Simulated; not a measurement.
# How the lattice of CaO takes up heat

Lime (CaO, space group Fm3̄m, No. 225), a = 4.795 Å. The phonons behind the curve were computed with r²SCAN from displaced atoms in supercells that cover a 6 × 6 × 6 mesh of wavevectors, at the computed lattice constants.

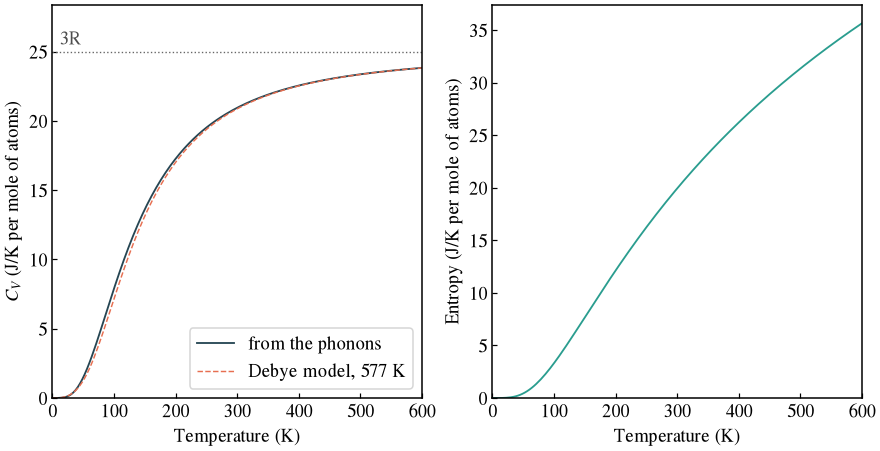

At 300 K the heat capacity is 21.0 J/K per mole of atoms, 84 % of the classical 3R = 24.9. It passes half of the classical value at 138 K. The highest phonon frequency is 566 cm⁻¹, which corresponds to 815 K: far below that temperature the stiffest modes are hardly excited. The dashed line is a Debye model with 577 K, taken from the second moment of the spectrum. It departs most near 98 K, where it is 0.7 J/K lower than the sum over the computed modes. The vibrational entropy at 300 K is 19.9 J/K per mole of atoms. All of this is harmonic, at constant volume.

Cost of the run (finite-displacement phonons and thermal conductivity, r2SCAN, CaO, 2 atoms in the unit cell, k-mesh 12×12×12, cutoff 500 eV, q-mesh 6×6×6, third-order supercell 3×3×3, dense mesh 23×23×23): 14 min of wall time on 1 × NVIDIA GB200 (shared by up to 2 runs) with 18 threads of Arm Neoverse V2, shared host.
